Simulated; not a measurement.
# W on the Si site in SiO₂: how the atoms around it move

W on the Si site in SiO₂, a crystal with space group P3₁21: charge state −1, in a supercell of 72 atoms whose total spin moment was set to 1 μB. The atoms were relaxed with r²SCAN.

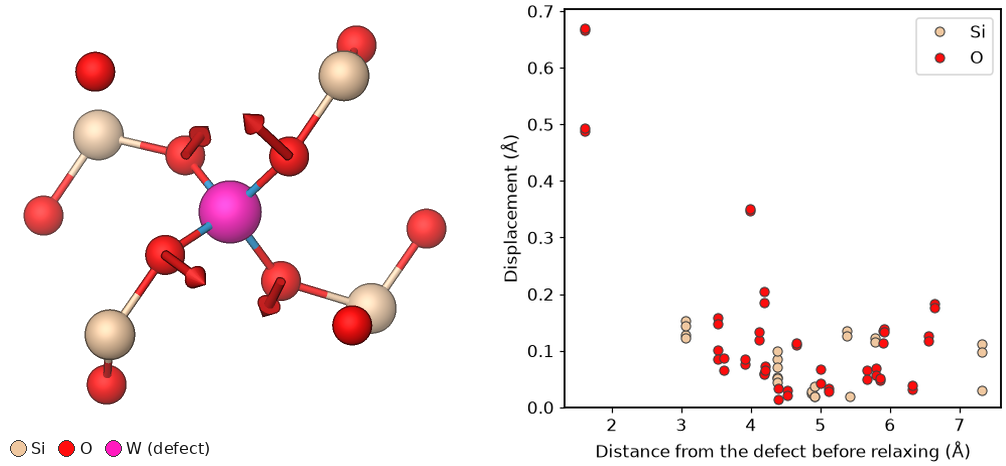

Left: the surroundings of the defect before relaxing, with arrows 2 times as long as the displacements. Right: how far each other atom moves.

The nearest neighbours of the W atom are four O. Their distance from it grows from 1.61 to 1.94 Å on average. Most of their motion is sideways. The largest displacement of another atom is 0.67 Å; beyond 4.9 Å, half the shortest distance between a defect and its periodic image, no atom moves by more than 0.19 Å.

Measured cost: 11 min on 4 threads of Arm Neoverse V1, shared host (relaxation of atoms, r2SCAN, spin-polarised, Si23WO48, 72 atoms, charge -1, k-mesh 1×1×1, cutoff 500 eV).
